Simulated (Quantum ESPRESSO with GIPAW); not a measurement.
## Solid-state NMR of KY3F10 by GIPAW

Aim: the magnetic shielding of every site in KY3F10.

Method: DFT, PBEsol, plane-wave PAW (pslibrary 1.0.0 recipes), scalar-relativistic, GIPAW; a patched development version of the program, in Quantum ESPRESSO with GIPAW 8.0dev (patched build).

### Step 1. The structure

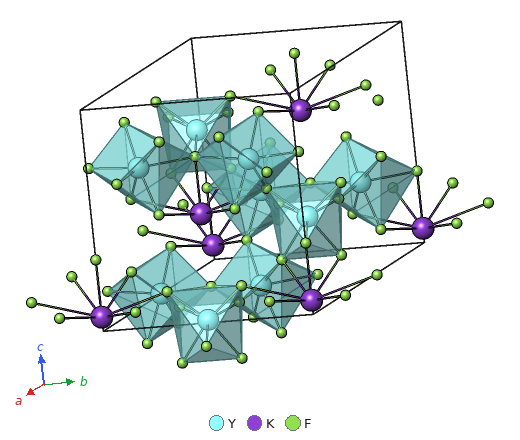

The starting structure, seen slightly off an axis (yttrium teal, potassium purple, fluorine green). This picture shows the conventional cell, with its axes. Bonds to atoms that aren't drawn are left out. Some periodic images of atoms are drawn too.

The cell is a computed entry of the Materials Project; it need not be the form that is stable at ambient conditions.

This structure had its atoms relaxed beforehand (DFT, PBEsol, plane-wave PAW (pslibrary 1.0.0 recipes), Quantum ESPRESSO with GIPAW), starting from the database entry, since shieldings follow bond lengths closely.

### Step 2. Ground state

GIPAW is a response on top of the ground state, so the wavefunctions come first. Their errors pass straight into the induced current, hence the tight threshold. No empty states are asked for: the response is solved without them. The mesh has a spacing of 0.35 Å⁻¹ at most. The PAW files were made with ld1.x from the pslibrary 1.0.0 recipes, with GIPAW reconstruction switched on (the recipe of F slightly mended, as the packaged one fails to give a sound file).

File scf.in:

```
&control
  calculation = 'scf'
  prefix = 'x'
  outdir = './tmp/'
  pseudo_dir = './'
/
&system
  ibrav = 0
  nat = 14
  ntyp = 3
  ecutwfc = 55
  ecutrho = 330
  nbnd = 56
/
&electrons
  conv_thr = 1.0d-10
  mixing_beta = 0.7
  electron_maxstep = 100
/
ATOMIC_SPECIES
  Y 88.906 Y.pbesol-spn-kjpaw_psl.1.0.0-gipaw.UPF
  K 39.098 K.pbesol-spn-kjpaw_psl.1.0.0-gipaw.UPF
  F 18.998 F.pbesol-n-kjpaw_psl.1.0.0-gipaw.UPF
CELL_PARAMETERS angstrom
  4.46946289 2.58044560 3.33993841
  -4.46946289 2.58044560 3.33993841
  0.00000000 -5.16089121 3.33993841
ATOMIC_POSITIONS crystal
  Y -0.00677741 0.51697171 0.51697171
  Y 0.51697171 -0.00677741 0.51697171
  Y 0.51697171 0.51697171 -0.00677741
  K 0.06385602 0.06385602 0.06385602
  F 0.77654234 0.49114440 0.77654234
  F 0.77654234 0.77654234 0.49114440
  F 0.82599681 0.18741710 0.47159048
  F 0.82599681 0.47159048 0.18741710
  F 0.49114440 0.77654234 0.77654234
  F 0.47159048 0.18741710 0.82599681
  F 0.47159048 0.82599681 0.18741710
  F 0.32273911 0.32273911 0.32273911
  F 0.18741710 0.47159048 0.82599681
  F 0.18741710 0.82599681 0.47159048
K_POINTS automatic
  3 3 3 0 0 0
```

Command:

```sh
$ mpirun -np 4 pw.x -nk 4 -in scf.in > scf.out
```

The log of the run:

```text
using ibrav=0 with symmetry is DISCOURAGED, use correct ibrav instead

     bravais-lattice index     =            0
     lattice parameter (alat)  =      11.6168  a.u.
     unit-cell volume          =    1559.6831 (a.u.)^3
     number of atoms/cell      =           14
     number of atomic types    =            3
     number of electrons       =       112.00
     number of Kohn-Sham states=           56
     kinetic-energy cutoff     =      55.0000  Ry
     charge density cutoff     =     330.0000  Ry
     scf convergence threshold =      1.0E-10
     mixing beta               =       0.7000
     number of iterations used =            8  plain     mixing
     Exchange-correlation= SLA-PW-PSX-PSC
                           (   1   4  10   8   0   0   0)
[...]
Y                11.00    88.90600     Y ( 1.00)
     K                 9.00    39.09800     K ( 1.00)
     F                 7.00    18.99800     F ( 1.00)

      6 Sym. Ops. (no inversion) found
[...]
number of k points=     6
[...]
Dense  grid:   157957 G-vectors     FFT dimensions: (  72,  72,  72)

     Smooth grid:    86021 G-vectors     FFT dimensions: (  60,  60,  60)

     Check: negative core charge=   -0.000003

     Initial potential from superposition of free atoms

     starting charge     111.9701, renormalised to     112.0000
     Starting wfcs are   87 randomized atomic wfcs

     Self-consistent Calculation

     iteration #  1     ecut=    55.00 Ry     beta= 0.70
     Davidson diagonalization with overlap
     ethr =  1.00E-02,  avg # of iterations =  1.0

     total energy              =   -1536.19660515 Ry
     estimated scf accuracy    <       2.10342454 Ry

     iteration #  2     ecut=    55.00 Ry     beta= 0.70
     Davidson diagonalization with overlap
     ethr =  1.88E-03,  avg # of iterations =  4.5

     total energy              =   -1536.72146336 Ry
     estimated scf accuracy    <       2.44128189 Ry

     iteration #  3     ecut=    55.00 Ry     beta= 0.70
     Davidson diagonalization with overlap
     ethr =  1.88E-03,  avg # of iterations =  2.8

     total energy              =   -1537.16525404 Ry
     estimated scf accuracy    <       0.02150675 Ry

[...]
total energy              =   -1537.19391782 Ry
[...]
iteration # 12     ecut=    55.00 Ry     beta= 0.70
     Davidson diagonalization with overlap
     ethr =  1.61E-11,  avg # of iterations =  3.3

     total energy              =   -1537.19391783 Ry
     estimated scf accuracy    <          1.2E-09 Ry

     iteration # 13     ecut=    55.00 Ry     beta= 0.70
     Davidson diagonalization with overlap
     ethr =  1.08E-12,  avg # of iterations =  2.7

     End of self-consistent calculation
     [one-electron energies left out]

!    total energy              =   -1537.19391783 Ry
     total all-electron energy =    -23497.287367 Ry
     estimated scf accuracy    <          9.7E-11 Ry

     The total energy is the sum of the following terms:
     one-electron contribution =    -396.16475235 Ry
     hartree contribution      =     258.56798327 Ry
     xc contribution           =    -159.47366429 Ry
     ewald contribution        =    -487.75567232 Ry
     one-center paw contrib.   =    -752.36781215 Ry

     convergence has been achieved in  13 iterations
[...]
JOB DONE.
```

Elapsed: 70 s, on 4 MPI ranks of Arm Neoverse V1, shared host; peak memory 1.3 GiB; 4.6 min of CPU time.

It converged in 13 cycles to an estimated accuracy of 1e-10 Ry, on 6 irreducible k-points.

### Step 3. Shieldings

A uniform field breaks periodicity, so gipaw.x applies it as a wave of small q and takes the limit. It solves for the first-order states, builds the induced current and gets the field at each nucleus by Biot–Savart; the PAW spheres add what the smooth waves miss near the nuclei. pawproj makes the reconstruction use the PAW data sets' own projectors.

File nmr.in:

```
&inputgipaw
  job = 'nmr'
  prefix = 'x'
  tmp_dir = './tmp/'
  restart_mode = 'from_scratch'
  verbosity = 'low'
  q_gipaw = 0.01
  spline_ps = .true.
  conv_threshold = 1.0d-11
  use_nmr_macroscopic_shape = .false.
  pawproj(1) = .true.
  pawproj(2) = .true.
  pawproj(3) = .true.
/
```

Command:

```sh
$ mpirun -np 4 gipaw.x -in nmr.in > nmr.out
```

The log of the run:

```text
[banner, memory and clock lines left out]
[a note of our patched build left out]

     Parallelizing q-star over 1 images

     IMPORTANT: XC functional enforced from input :
     Exchange-correlation= PBESOL
                           (   1   4  10   8   0   0   0)
     Any further DFT definition will be discarded
     Please, verify this is what you really want

     Check: negative core charge=   -0.000003
[...]
projs nearly linearly dependent: l=0  n1,n2= 1, 2  s=  0.99281050
[...]
projs nearly linearly dependent: l=0  n1,n2= 1, 2  s=  0.99583929
[...]
WARNING: some symmetry operations do not permute x, y and z, so the susceptibility and the shape term are
     wrong: all shieldings move alike (in wurtzite BN nosym gave 13 and 6 ppm more at 3 and 6 points an axis).
     Run pw.x with nosym, and raise the mesh until the susceptibility stays

     alpha_pv=     77.3869 eV

     spline_ps is .false., expect some extrapolation errors

     q-space interpolation up to    66.00 Rydberg

     GIPAW job: nmr
     NMR macroscopic correction: no
[...]
Computing the magnetic susceptibility     isolve=0    ethr=  0.1000E-10
     Starting from scratch
     k-point #    1 of     6      pool #  1    cpu time:       2.4
[...]
End of magnetic susceptibility calculation

     f-sum rule (1st term):
          -104.4674         -0.0000         -0.0000
            -0.0000       -104.4674         -0.0000
             0.0000         -0.0000       -104.4726

     f-sum rule (2nd term):
            -3.8632         -0.0000         -0.0000
            -0.0000         -3.8632         -0.0000
            -0.0000         -0.0000         -3.8579

     f-sum rule (should be  -108.3027):
          -108.3305         -0.0000         -0.0000
            -0.0000       -108.3305         -0.0000
             0.0000         -0.0000       -108.3305

[... susceptibilities left out ...]
     Contributions to the NMR chemical shifts: -------------------------------

     Macroscopic shape contribution in ppm:                    0.00
             0.0000          0.0000          0.0000
             0.0000          0.0000          0.0000
             0.0000          0.0000          0.0000

     Core contribution in ppm:

     Atom  1  Y   pos: ( -0.380794 -0.219852  0.558073)  core sigma:        3553.05
     Atom  2  Y   pos: (  0.380794 -0.219852  0.558073)  core sigma:        3553.05
     Atom  3  Y   pos: ( -0.000000  0.439703  0.558073)  core sigma:        3553.05
     Atom  4  K   pos: (  0.000000 -0.000000  0.104081)  core sigma:        1192.38
     Atom  5  F   pos: (  0.207500 -0.119800  1.110656)  core sigma:         305.83
     Atom  6  F   pos: (  0.000000  0.239600  1.110656)  core sigma:         305.83
     Atom  7  F   pos: (  0.464282  0.029481  0.806822)  core sigma:         305.83
     Atom  8  F   pos: (  0.257673  0.387340  0.806822)  core sigma:         305.83
     Atom  9  F   pos: ( -0.207500 -0.119800  1.110656)  core sigma:         305.83
     Atom 10  F   pos: (  0.206610 -0.416821  0.806822)  core sigma:         305.83
     Atom 11  F   pos: ( -0.257673  0.387340  0.806822)  core sigma:         305.83
     Atom 12  F   pos: (  0.000000 -0.000000  0.526045)  core sigma:         305.83
     Atom 13  F   pos: ( -0.206610 -0.416821  0.806822)  core sigma:         305.83
     Atom 14  F   pos: ( -0.464282  0.029481  0.806822)  core sigma:         305.83

     Bare contribution in ppm:

     Atom  1  Y   pos: ( -0.380794 -0.219852  0.558073)  bare sigma:          79.96
[...]
Atom  2  Y   pos: (  0.380794 -0.219852  0.558073)  bare sigma:          79.96
[...]
Atom  3  Y   pos: ( -0.000000  0.439703  0.558073)  bare sigma:          79.96
[...]
Atom  4  K   pos: (  0.000000 -0.000000  0.104081)  bare sigma:         128.76
[...]
Atom  5  F   pos: (  0.207500 -0.119800  1.110656)  bare sigma:          51.01
[...]
Atom  6  F   pos: (  0.000000  0.239600  1.110656)  bare sigma:          51.01
[...]
Atom  7  F   pos: (  0.464282  0.029481  0.806822)  bare sigma:          62.09
[...]
Atom  8  F   pos: (  0.257673  0.387340  0.806822)  bare sigma:          62.09
[...]
Atom  9  F   pos: ( -0.207500 -0.119800  1.110656)  bare sigma:          51.01
[...]
Atom 10  F   pos: (  0.206610 -0.416821  0.806822)  bare sigma:          62.09
[...]
Atom 11  F   pos: ( -0.257673  0.387340  0.806822)  bare sigma:          62.09
[...]
Atom 12  F   pos: (  0.000000 -0.000000  0.526045)  bare sigma:          87.46
[...]
Atom 13  F   pos: ( -0.206610 -0.416821  0.806822)  bare sigma:          62.09
[...]
Atom 14  F   pos: ( -0.464282  0.029481  0.806822)  bare sigma:          62.09
[...]
Diamagnetic contribution in ppm:

     Atom  1  Y   pos: ( -0.380794 -0.219852  0.558073)  dia sigma:         -28.29
[...]
Atom  2  Y   pos: (  0.380794 -0.219852  0.558073)  dia sigma:         -28.29
[...]
Atom 11  F   pos: ( -0.257673  0.387340  0.806822)  para sigma:          40.01
[...]
Atom 12  F   pos: (  0.000000 -0.000000  0.526045)  para sigma:         162.86
[...]
Atom 13  F   pos: ( -0.206610 -0.416821  0.806822)  para sigma:          40.01
[...]
Atom 14  F   pos: ( -0.464282  0.029481  0.806822)  para sigma:          40.01
[...]
Paramagnetic US occ-occ contribution in ppm:

     Atom  1  Y   pos: ( -0.380794 -0.219852  0.558073)  para_oo sigma:         -13.96
[...]
Atom  2  Y   pos: (  0.380794 -0.219852  0.558073)  para_oo sigma:         -13.96
[...]
Atom  3  Y   pos: ( -0.000000  0.439703  0.558073)  para_oo sigma:         -13.96
[...]
Atom  4  K   pos: (  0.000000 -0.000000  0.104081)  para_oo sigma:          -0.45
[...]
Atom  5  F   pos: (  0.207500 -0.119800  1.110656)  para_oo sigma:           0.14
[...]
Atom  6  F   pos: (  0.000000  0.239600  1.110656)  para_oo sigma:           0.14
[...]
Atom  7  F   pos: (  0.464282  0.029481  0.806822)  para_oo sigma:           0.42
[...]
Atom  8  F   pos: (  0.257673  0.387340  0.806822)  para_oo sigma:           0.42
[...]
Atom  9  F   pos: ( -0.207500 -0.119800  1.110656)  para_oo sigma:           0.14
[...]
Atom 10  F   pos: (  0.206610 -0.416821  0.806822)  para_oo sigma:           0.42
[...]
Atom 11  F   pos: ( -0.257673  0.387340  0.806822)  para_oo sigma:           0.42
[...]
Atom 12  F   pos: (  0.000000 -0.000000  0.526045)  para_oo sigma:           0.43
[...]
Atom 13  F   pos: ( -0.206610 -0.416821  0.806822)  para_oo sigma:           0.42
[...]
Atom 14  F   pos: ( -0.464282  0.029481  0.806822)  para_oo sigma:           0.42
[...]
Paramagnetic US L_R Q_R contribution in ppm:

     Atom  1  Y   pos: ( -0.380794 -0.219852  0.558073)  para_lq sigma:         905.78
[...]
Atom  2  Y   pos: (  0.380794 -0.219852  0.558073)  para_lq sigma:         905.78
[...]
Atom  3  Y   pos: ( -0.000000  0.439703  0.558073)  para_lq sigma:         905.78
[...]
Atom  4  K   pos: (  0.000000 -0.000000  0.104081)  para_lq sigma:         105.08
[...]
Atom  5  F   pos: (  0.207500 -0.119800  1.110656)  para_lq sigma:        -311.36
[...]
Atom  6  F   pos: (  0.000000  0.239600  1.110656)  para_lq sigma:        -311.36
[...]
Atom  7  F   pos: (  0.464282  0.029481  0.806822)  para_lq sigma:        -310.41
[...]
Atom  8  F   pos: (  0.257673  0.387340  0.806822)  para_lq sigma:        -310.41
[...]
Atom  9  F   pos: ( -0.207500 -0.119800  1.110656)  para_lq sigma:        -311.36
[...]
Atom 10  F   pos: (  0.206610 -0.416821  0.806822)  para_lq sigma:        -310.41
[...]
Atom 11  F   pos: ( -0.257673  0.387340  0.806822)  para_lq sigma:        -310.41
[...]
Atom 12  F   pos: (  0.000000 -0.000000  0.526045)  para_lq sigma:        -322.42
[...]
Atom 13  F   pos: ( -0.206610 -0.416821  0.806822)  para_lq sigma:        -310.41
[...]
Atom 14  F   pos: ( -0.464282  0.029481  0.806822)  para_lq sigma:        -310.41
[...]
Total NMR chemical shifts in ppm: ---------------------------------------
     (adopting the Simpson convention for anisotropy and asymmetry)-----------

     Atom  1  Y   pos: ( -0.380794 -0.219852  0.558073)  Total sigma:        2647.88
          2581.7769        -47.2512         11.4581
           -47.2512       2636.3378          6.6153
            -8.9924         -5.1918       2725.5271

     Y       1    anisotropy:   -140.09    eta:    0.6630
[...]
Atom  2  Y   pos: (  0.380794 -0.219852  0.558073)  Total sigma:        2647.88
[... its tensor is left out ...]
     Atom  3  Y   pos: ( -0.000000  0.439703  0.558073)  Total sigma:        2647.88
[... its tensor is left out ...]
     Atom  4  K   pos: (  0.000000 -0.000000  0.104081)  Total sigma:        1255.54
          1248.8564         -0.0000          0.0000
             0.0000       1248.8564         -0.0000
             0.0000         -0.0000       1268.9087

     K       4    anisotropy:     20.05    eta:    0.0000
[...]
Atom  5  F   pos: (  0.207500 -0.119800  1.110656)  Total sigma:          83.90
            36.4877        147.1196         -1.5439
           147.1196        206.3668          0.8914
            -1.3439          0.7759          8.8575

     F       5    anisotropy:    311.10    eta:    0.2768
[...]
Atom  6  F   pos: (  0.000000  0.239600  1.110656)  Total sigma:          83.90
[... its tensor is left out ...]
     Atom  7  F   pos: (  0.464282  0.029481  0.806822)  Total sigma:         141.12
            66.1973         -6.7561         -7.5409
            -9.5232        145.9031        134.4984
            -7.2663        133.6239        211.2586

     F       7    anisotropy:    263.88    eta:    0.1444
[...]
Atom  8  F   pos: (  0.257673  0.387340  0.806822)  Total sigma:         141.12
[... its tensor is left out ...]
     Atom  9  F   pos: ( -0.207500 -0.119800  1.110656)  Total sigma:          83.90
[... its tensor is left out ...]
     Atom 10  F   pos: (  0.206610 -0.416821  0.806822)  Total sigma:         141.12
[... its tensor is left out ...]
     Atom 11  F   pos: ( -0.257673  0.387340  0.806822)  Total sigma:         141.12
[... its tensor is left out ...]
     Atom 12  F   pos: (  0.000000 -0.000000  0.526045)  Total sigma:         276.93
           283.0213         -0.0000          0.0000
             0.0000        283.0213         -0.0000
             0.0000         -0.0000        264.7498

     F      12    anisotropy:    -18.27    eta:    0.0000
[...]
Atom 13  F   pos: ( -0.206610 -0.416821  0.806822)  Total sigma:         141.12
[... its tensor is left out ...]
     Atom 14  F   pos: ( -0.464282  0.029481  0.806822)  Total sigma:         141.12
[... its tensor is left out ...]
```

It took 9.2 min on 4 MPI ranks; peak memory 0.72 GiB; 37 min of CPU time.

(Continued in part 2 of 2.)

[Banner, clock, file and message-heading lines were taken out of the pw.x and gipaw.x logs.]

[Logs are printed without paths, hosts, clocks, repeated set-up lines and the standing remarks that a program may print on its own settings, such as how far it seeks lower states.]

[Hosts, paths, dates, database ids (printed as entryN), source tags and the programs' standing remarks are cut or masked in the printed files.]

[Where no reference line passes its bar on scatter, no shift is given, so a measured shift of this compound may stand uncompared.]
